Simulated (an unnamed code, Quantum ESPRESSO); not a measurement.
**Quantum ESPRESSO and the unnamed code on the carriers of K2Se**

Aim: do two plane-wave programs agree on the gap, masses and deformation potentials of K2Se?

Program: Quantum ESPRESSO 7.5 and the unnamed code. Level of theory: DFT LDA, scalar-relativistic, plane waves, GBRV ultrasoft pseudopotentials, in the first sound run; inputs show where later runs differ. Results are calculated unless marked as measured.

**1. Starting point**

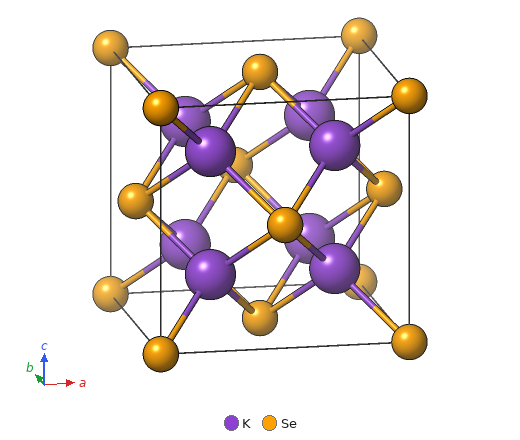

The starting structure, seen slightly off an axis (potassium purple, selenium orange). This picture shows the conventional cell, with its axes. Some periodic images of atoms are drawn too.

**2. Ground state, Quantum ESPRESSO**

The self-consistent density of the unstrained cell, on which its band runs build.

Input file scf.in:

```
 &control
    calculation='scf',
    prefix='x',
    outdir='./tmp',
    pseudo_dir='./pseudo',
    tprnfor=.true.,
    tstress=.true.,
 /
 &system
    ibrav=0,
    nat=3,
    ntyp=2,
    ecutwfc=40.0,
    ecutrho=240.0,
    occupations='fixed',
    nbnd=14,
 /
 &electrons
    conv_thr=1.0d-12,
    mixing_beta=0.7,
    electron_maxstep=100,
 /
ATOMIC_SPECIES
 K      39.0983  K.upf
 Se     78.9710  Se.upf
CELL_PARAMETERS angstrom
     0.000000000    3.703401391    3.703401391
     3.703401391    0.000000000    3.703401391
     3.703401391    3.703401391    0.000000000
ATOMIC_POSITIONS crystal
 K      0.250000000   0.250000000   0.250000000
 K      0.750000000   0.750000000   0.750000000
 Se     0.000000000   0.000000000   0.000000000
K_POINTS automatic
 6 6 6 0 0 0
```

Command:

```console
$ OMP_NUM_THREADS=1 mpirun -n 4 pw.x -nk 4 -in scf.in > scf.out
```

Output:

```text
[banners, grids, parts of the stress and lines that vanish by symmetry left out]
Program PWSCF v.7.5
     Message from routine setup:
     using ibrav=0 with symmetry is DISCOURAGED, use correct ibrav instead

     G-vector sticks info
     --------------------
     sticks:   dense  smooth     PW     G-vecs:    dense   smooth      PW
     Sum        1627    1069    313                43143    23409    3767

     Using Slab Decomposition

     bravais-lattice index     =            0
     lattice parameter (alat)  =       9.8973  a.u.
     unit-cell volume          =     685.5339 (a.u.)^3
     number of atoms/cell      =            3
     number of atomic types    =            2
     number of electrons       =        24.00
     number of Kohn-Sham states=           14
     kinetic-energy cutoff     =      40.0000  Ry
     charge density cutoff     =     240.0000  Ry
     scf convergence threshold =      1.0E-12
     mixing beta               =       0.7000
     number of iterations used =            8  plain     mixing
     Exchange-correlation= SLA  PZ   NOGX NOGC
                           (   1   1   0   0   0   0   0)

     celldm(1)=   9.897253  celldm(2)=   0.000000  celldm(3)=   0.000000
     celldm(4)=   0.000000  celldm(5)=   0.000000  celldm(6)=   0.000000

     crystal axes: (cart. coord. in units of alat)
               a(1) = (   0.000000   0.707107   0.707107 )
               a(2) = (   0.707107   0.000000   0.707107 )
               a(3) = (   0.707107   0.707107   0.000000 )

     reciprocal axes: (cart. coord. in units 2 pi/alat)
               b(1) = ( -0.707107  0.707107  0.707107 )
               b(2) = (  0.707107 -0.707107  0.707107 )
               b(3) = (  0.707107  0.707107 -0.707107 )

     PseudoPot. # 1 for K  read from file:
     ./pseudo/K.upf
     Pseudo is Ultrasoft + core correction, Zval =  9.0
     Using radial grid of  841 points,  6 beta functions with:
                l(1) =   0
                l(2) =   0
                l(3) =   1
                l(4) =   1
                l(5) =   2
                l(6) =   2
     Q(r) pseudized with  6 coefficients,  rinner =    1.500   1.500   1.500
                                                       1.500   1.500

     PseudoPot. # 2 for Se read from file:
     ./pseudo/Se.upf
     Pseudo is Ultrasoft + core correction, Zval =  6.0
     Using radial grid of  877 points,  6 beta functions with:
                l(1) =   0
                l(2) =   0
                l(3) =   1
                l(4) =   1
                l(5) =   2
                l(6) =   2
     Q(r) pseudized with  8 coefficients,  rinner =    1.300   1.300   1.300
                                                       1.300   1.300

     atomic species   valence    mass     pseudopotential
     K                 9.00    39.09830     K ( 1.00)
     Se                6.00    78.97100     Se( 1.00)

     48 Sym. Ops., with inversion, found

   Cartesian axes

     site n.     atom                  positions (alat units)
         1        K      tau(   1) = (   0.3535534   0.3535534   0.3535534  )
         2        K      tau(   2) = (   1.0606602   1.0606602   1.0606602  )
         3        Se     tau(   3) = (   0.0000000   0.0000000   0.0000000  )

     number of k points=    16
                       cart. coord. in units 2pi/alat
        k(    1) = (   0.0000000   0.0000000   0.0000000), wk =   0.0092593
        k(    2) = (   0.1178511   0.1178511  -0.1178511), wk =   0.0740741
        k(    3) = (   0.2357023   0.2357023  -0.2357023), wk =   0.0740741
        [... further k-points left out ...]

     Dense  grid:    43143 G-vectors     FFT dimensions: (  50,  50,  50)

     Smooth grid:    23409 G-vectors     FFT dimensions: (  40,  40,  40)

     Initial potential from superposition of free atoms

     starting charge      22.9944, renormalised to      24.0000
     Starting wfcs are   20 randomized atomic wfcs

     per-process dynamical memory:    59.6 Mb

     Self-consistent Calculation

     iteration #  1     ecut=    40.00 Ry     beta= 0.70
     Davidson diagonalization with overlap
     ethr =  1.00E-02,  avg # of iterations =  4.1

     total energy              =    -157.11004544 Ry
     estimated scf accuracy    <       0.48094459 Ry

     iteration #  2     ecut=    40.00 Ry     beta= 0.70
     Davidson diagonalization with overlap
     ethr =  2.00E-03,  avg # of iterations =  4.3

     total energy              =    -157.30737978 Ry
     estimated scf accuracy    <       0.24816871 Ry

     iteration #  3     ecut=    40.00 Ry     beta= 0.70
     Davidson diagonalization with overlap
     ethr =  1.03E-03,  avg # of iterations =  2.4

     total energy              =    -157.34880352 Ry
     estimated scf accuracy    <       0.00870586 Ry

     iteration #  4     ecut=    40.00 Ry     beta= 0.70
     Davidson diagonalization with overlap
     c_bands:  1 eigenvalues not converged
     c_bands:  1 eigenvalues not converged
     ethr =  3.63E-05,  avg # of iterations = 14.8

     total energy              =    -157.36062059 Ry
     estimated scf accuracy    <       0.00342008 Ry

     iteration #  5     ecut=    40.00 Ry     beta= 0.70
     Davidson diagonalization with overlap
     ethr =  1.43E-05,  avg # of iterations =  4.6

     total energy              =    -157.36204548 Ry
     estimated scf accuracy    <       0.00127522 Ry

     iteration #  6     ecut=    40.00 Ry     beta= 0.70
     Davidson diagonalization with overlap
     ethr =  5.31E-06,  avg # of iterations =  2.4

     total energy              =    -157.36207477 Ry
     estimated scf accuracy    <       0.00021093 Ry

     iteration #  7     ecut=    40.00 Ry     beta= 0.70
     Davidson diagonalization with overlap
     ethr =  8.79E-07,  avg # of iterations =  5.2

     total energy              =    -157.36222806 Ry
     estimated scf accuracy    <       0.00010587 Ry

     iteration #  8     ecut=    40.00 Ry     beta= 0.70
     Davidson diagonalization with overlap
     ethr =  4.41E-07,  avg # of iterations =  2.3

     total energy              =    -157.36224210 Ry
     estimated scf accuracy    <       0.00000972 Ry

     iteration #  9     ecut=    40.00 Ry     beta= 0.70
     Davidson diagonalization with overlap
     ethr =  4.05E-08,  avg # of iterations =  9.9

     total energy              =    -157.36225679 Ry
     estimated scf accuracy    <       0.00000046 Ry

     iteration # 10     ecut=    40.00 Ry     beta= 0.70
     Davidson diagonalization with overlap
     ethr =  1.91E-09,  avg # of iterations = 12.8

     total energy              =    -157.36225876 Ry
     estimated scf accuracy    <       0.00000077 Ry

     iteration # 11     ecut=    40.00 Ry     beta= 0.70
     Davidson diagonalization with overlap
     ethr =  1.91E-09,  avg # of iterations =  2.0

     total energy              =    -157.36225793 Ry
     estimated scf accuracy    <       0.00000121 Ry

     iteration # 12     ecut=    40.00 Ry     beta= 0.70
     Davidson diagonalization with overlap
     ethr =  1.91E-09,  avg # of iterations =  5.0

     total energy              =    -157.36225848 Ry
     estimated scf accuracy    <       0.00000085 Ry

     iteration # 13     ecut=    40.00 Ry     beta= 0.70
     Davidson diagonalization with overlap
     ethr =  1.91E-09,  avg # of iterations =  2.0

     total energy              =    -157.36225833 Ry
     estimated scf accuracy    <       0.00000035 Ry

     iteration # 14     ecut=    40.00 Ry     beta= 0.70
     Davidson diagonalization with overlap
     ethr =  1.47E-09,  avg # of iterations =  4.1

     total energy              =    -157.36225843 Ry
     estimated scf accuracy    <          1.7E-09 Ry

     iteration # 15     ecut=    40.00 Ry     beta= 0.70
     Davidson diagonalization with overlap
     c_bands:  2 eigenvalues not converged
     c_bands:  2 eigenvalues not converged
     c_bands:  1 eigenvalues not converged
     ethr =  7.04E-12,  avg # of iterations = 22.4

     total energy              =    -157.36225845 Ry
     estimated scf accuracy    <          1.6E-09 Ry

     iteration # 16     ecut=    40.00 Ry     beta= 0.70
     Davidson diagonalization with overlap
     ethr =  6.74E-12,  avg # of iterations =  5.3

     total energy              =    -157.36225845 Ry
     estimated scf accuracy    <          4.3E-09 Ry

     iteration # 17     ecut=    40.00 Ry     beta= 0.70
     Davidson diagonalization with overlap
     ethr =  6.74E-12,  avg # of iterations =  1.0

     total energy              =    -157.36225845 Ry
     estimated scf accuracy    <          3.7E-09 Ry

     iteration # 18     ecut=    40.00 Ry     beta= 0.70
     Davidson diagonalization with overlap
     ethr =  6.74E-12,  avg # of iterations =  4.1

     total energy              =    -157.36225845 Ry
     estimated scf accuracy    <          1.1E-12 Ry

     iteration # 19     ecut=    40.00 Ry     beta= 0.70
     Davidson diagonalization with overlap
     c_bands:  1 eigenvalues not converged
     ethr =  1.00E-13,  avg # of iterations = 17.9

     End of self-consistent calculation

          k = 0.0000 0.0000 0.0000 (  2891 PWs)   bands (ev):

   -26.0806 -25.9902  -9.8866  -9.8866  -9.8866  -9.6293  -9.6293  -9.6293
    -7.4448   2.4954   2.4954   2.4954   4.8546   7.8964

          k = 0.1179 0.1179-0.1179 (  2911 PWs)   bands (ev):

   -26.0742 -25.9960  -9.8833  -9.8720  -9.8720  -9.6917  -9.6494  -9.6494
    -7.3675   2.2662   2.5360   2.5360   5.4859   7.9361

     [... levels at further k-points left out ...]

     highest occupied, lowest unoccupied level (ev):     2.7446    4.8546

!    total energy              =    -157.36225845 Ry
     estimated scf accuracy    <          4.6E-13 Ry

     The total energy is the sum of the following terms:
     one-electron contribution =     -53.34740880 Ry
     hartree contribution      =      33.04160140 Ry
     xc contribution           =     -47.21055714 Ry
     ewald contribution        =     -89.84589390 Ry

     convergence has been achieved in  19 iterations

     Forces acting on atoms (cartesian axes, Ry/au):

     atom    1 type  1   force =     0.00000000    0.00000000    0.00000000
     atom    2 type  1   force =    -0.00000000   -0.00000000    0.00000000
     atom    3 type  2   force =    -0.00000000   -0.00000000    0.00000000

     Total force =     0.000000     Total SCF correction =     0.000000

     Computing stress (Cartesian axis) and pressure

          total   stress  (Ry/bohr**3)                   (kbar)     P=       -4.02
  -0.00002733   0.00000000   0.00000000           -4.02        0.00        0.00
   0.00000000  -0.00002733   0.00000000            0.00       -4.02        0.00
   0.00000000   0.00000000  -0.00002733            0.00        0.00       -4.02

     Writing all to output data dir ./tmp/x.save/ :
     XML data file, charge density, pseudopotentials, collected wavefunctions

   JOB DONE.
```

Run time: 11 s. Hardware: 4 MPI ranks of Arm Neoverse V2, shared host; peak memory 0.1 GiB; 43 s of CPU time.

Numbers from this step:

```yaml
free_energy: -2141.0226 eV
energy_per_atom: -713.6742 eV
volume_per_atom: 33.86 Å³
pressure: -0.4020 GPa
gap_on_the_ground_state_mesh: 2.110 eV
```

At this level the gap is 2.11 eV on the k-mesh of the self-consistent run, which can miss the band edges.

**3. Bands over the whole zone, Quantum ESPRESSO**

Transport needs the bands over the whole zone. They are solved at fixed density on 14×14×14 points, with empty bands.

nscf.in, as its differences from scf.in of step 2:

```diff
@@ -1,3 +1,4 @@
  &control
-    calculation='scf',
+  verbosity = 'high'
+    calculation='nscf',
     prefix='x',
@@ -5,6 +6,5 @@
     pseudo_dir='./pseudo',
-    tprnfor=.true.,
-    tstress=.true.,
  /
  &system
+  nbnd = 21
     ibrav=0,
@@ -15,5 +15,6 @@
     occupations='fixed',
-    nbnd=14,
  /
  &electrons
+  diago_full_acc = .true.
+  diago_thr_init = 1.0d-9
     conv_thr=1.0d-12,
@@ -34,2 +35,2 @@
 K_POINTS automatic
- 6 6 6 0 0 0
+ 14 14 14 0 0 0
```

Command:

```console
$ OMP_NUM_THREADS=1 mpirun -n 4 pw.x -nk 4 -in nscf.in > nscf.out
```

Output:

```text
[banners, grids, parts of the stress and lines that vanish by symmetry left out]
[banner, memory and clock lines left out]
Program PWSCF v.7.5

     Atomic positions and unit cell read from directory:
     ./tmp/x.save/

     Message from routine setup:
     using ibrav=0 with symmetry is DISCOURAGED, use correct ibrav instead

     G-vector sticks info

     bravais-lattice index     =            0
     lattice parameter (alat)  =       9.8973  a.u.
     unit-cell volume          =     685.5339 (a.u.)^3
     number of atoms/cell      =            3
     number of atomic types    =            2
     number of electrons       =        24.00
     number of Kohn-Sham states=           21
     kinetic-energy cutoff     =      40.0000  Ry
     charge density cutoff     =     240.0000  Ry
     Exchange-correlation= SLA  PZ   NOGX NOGC
                           (   1   1   0   0   0   0   0)

     celldm(1)=   9.897253  celldm(2)=   0.000000  celldm(3)=   0.000000
     celldm(4)=   0.000000  celldm(5)=   0.000000  celldm(6)=   0.000000

     crystal axes: (cart. coord. in units of alat)
               a(1) = (   0.000000   0.707107   0.707107 )
               a(2) = (   0.707107   0.000000   0.707107 )
               a(3) = (   0.707107   0.707107   0.000000 )

     reciprocal axes: (cart. coord. in units 2 pi/alat)
               b(1) = ( -0.707107  0.707107  0.707107 )
               b(2) = (  0.707107 -0.707107  0.707107 )
               b(3) = (  0.707107  0.707107 -0.707107 )

     PseudoPot. # 1 for K  read from file:
     ./pseudo/K.upf
     Pseudo is Ultrasoft + core correction, Zval =  9.0
     Using radial grid of  841 points,  6 beta functions with:
                l(1) =   0
                l(2) =   0
                l(3) =   1
                l(4) =   1
                l(5) =   2
                l(6) =   2
     Q(r) pseudized with  6 coefficients,  rinner =    1.500   1.500   1.500
                                                       1.500   1.500

     PseudoPot. # 2 for Se read from file:
     ./pseudo/Se.upf
     Pseudo is Ultrasoft + core correction, Zval =  6.0
     Using radial grid of  877 points,  6 beta functions with:
                l(1) =   0
                l(2) =   0
                l(3) =   1
                l(4) =   1
                l(5) =   2
                l(6) =   2
     Q(r) pseudized with  8 coefficients,  rinner =    1.300   1.300   1.300
                                                       1.300   1.300

     atomic species   valence    mass     pseudopotential
     K                 9.00    39.09830     K ( 1.00)
     Se                6.00    78.97100     Se( 1.00)

     48 Sym. Ops., with inversion, found

   Cartesian axes

     site n.     atom                  positions (alat units)
         1        K      tau(   1) = (   0.3535534   0.3535534   0.3535534  )
         2        K      tau(   2) = (   1.0606602   1.0606602   1.0606602  )
         3        Se     tau(   3) = (   0.0000000   0.0000000   0.0000000  )

   Crystallographic axes

     site n.     atom                  positions (cryst. coord.)
         1        K      tau(   1) = (  0.2500000  0.2500000  0.2500000  )
         2        K      tau(   2) = (  0.7500000  0.7500000  0.7500000  )
         3        Se     tau(   3) = (  0.0000000  0.0000000  0.0000000  )

     number of k points=   104
                       cart. coord. in units 2pi/alat
        k(    1) = (   0.0000000   0.0000000   0.0000000), wk =   0.0007289
        k(    2) = (   0.0505076   0.0505076  -0.0505076), wk =   0.0058309
        k(    3) = (   0.1010153   0.1010153  -0.1010153), wk =   0.0058309
        [... further k-points left out ...]
        [...]

                       cryst. coord.
        k(    1) = (   0.0000000   0.0000000   0.0000000), wk =   0.0007289
        k(    2) = (   0.0000000   0.0000000   0.0714286), wk =   0.0058309
        k(    3) = (   0.0000000   0.0000000   0.1428571), wk =   0.0058309
        [... further k-points left out ...]
        [...]

     Dense  grid:    43143 G-vectors     FFT dimensions: (  50,  50,  50)

     Smooth grid:    23409 G-vectors     FFT dimensions: (  40,  40,  40)

     Dynamical RAM for                 wfc:       0.94 MB

     Dynamical RAM for     wfc (w. buffer):       0.94 MB

     Dynamical RAM for           str. fact:       1.32 MB

     Dynamical RAM for           local pot:       0.00 MB

     Dynamical RAM for          nlocal pot:       2.41 MB

     Dynamical RAM for                qrad:       2.49 MB

     Dynamical RAM for          rho,v,vnew:       4.84 MB

     Dynamical RAM for           G-vectors:       2.65 MB

     Dynamical RAM for          h,s,v(r/c):       0.08 MB

     Dynamical RAM for          <psi|beta>:       0.02 MB

     Dynamical RAM for                 psi:       1.88 MB

     Dynamical RAM for                hpsi:       1.88 MB

     Dynamical RAM for                spsi:       1.88 MB

     Dynamical RAM for      wfcinit/wfcrot:       1.89 MB

     Dynamical RAM for           addusdens:      31.43 MB

     The potential is recalculated from file :
     ./tmp/x.save/charge-density

     Starting wfcs are   20 randomized atomic wfcs +    1 random wfcs

     Band Structure Calculation
     Davidson diagonalization with overlap

     Computing kpt #:     1  of    26 on this pool

     Computing kpt #:     2  of    26 on this pool

     Computing kpt #:     3  of    26 on this pool

     Computing kpt #:     4  of    26 on this pool

     Computing kpt #:     5  of    26 on this pool

     Computing kpt #:     6  of    26 on this pool

     Computing kpt #:     7  of    26 on this pool

     Computing kpt #:     8  of    26 on this pool

     Computing kpt #:     9  of    26 on this pool

     Computing kpt #:    10  of    26 on this pool

     Computing kpt #:    11  of    26 on this pool

     Computing kpt #:    12  of    26 on this pool

     Computing kpt #:    13  of    26 on this pool

     Computing kpt #:    14  of    26 on this pool

[...]
Computing kpt #:    20  of    26 on this pool

     Computing kpt #:    21  of    26 on this pool

     Computing kpt #:    22  of    26 on this pool

     Computing kpt #:    23  of    26 on this pool

     Computing kpt #:    24  of    26 on this pool

     Computing kpt #:    25  of    26 on this pool

     Computing kpt #:    26  of    26 on this pool

     ethr =  1.00E-09,  avg # of iterations = 92.3

     End of band structure calculation

          k = 0.0000 0.0000 0.0000 (  2891 PWs)   bands (ev):

   -26.0806 -25.9902  -9.8866  -9.8866  -9.8866  -9.6293  -9.6293  -9.6293
    -7.4448   2.4954   2.4954   2.4954   4.8546   7.8964   7.8964  10.2524
    10.2524  10.2524  10.8191  10.8191  10.8191

          k = 0.0505 0.0505-0.0505 (  2912 PWs)   bands (ev):

   -26.0794 -25.9913  -9.8856  -9.8839  -9.8839  -9.6429  -9.6335  -9.6335
    -7.4290   2.4398   2.5034   2.5034   4.9885   7.9023   7.9023  10.0737
    10.2780  10.2780  10.7377  10.7885  10.7885

     [... levels at further k-points left out ...]

     [... levels at further points cut ...]
          k =-0.7071 0.3030-0.0000 (  2946 PWs)   bands (ev):

   -26.0370 -26.0303 -10.1447  -9.9876  -9.8194  -9.7366  -9.5749  -9.5670
    -7.1061   2.1531   2.3594   2.7245   6.1411   8.1562   8.4899   9.1871
     9.6892   9.9208  10.4972  11.0400  11.7979

     highest occupied, lowest unoccupied level (ev):     2.7446    4.8546

     XML data file, pseudopotentials, collected wavefunctions
```

It took 53 s on 4 MPI ranks; peak memory 0.09 GiB; 3.5 min of CPU time.

This step gave:

```yaml
gap_on_the_band_mesh: 2.11 eV
```

(Continued in part 2 of 4.)

[Launcher and loader lines and one remark on files are left out of these logs.]

[Logs are printed without paths, hosts, clocks, repeated set-up lines and the standing remarks that a program may print on its own settings, such as how far it seeks lower states.]

[Hosts, paths, dates, database ids (printed as entryN), source tags and the programs' standing remarks are cut or masked in the printed files.]
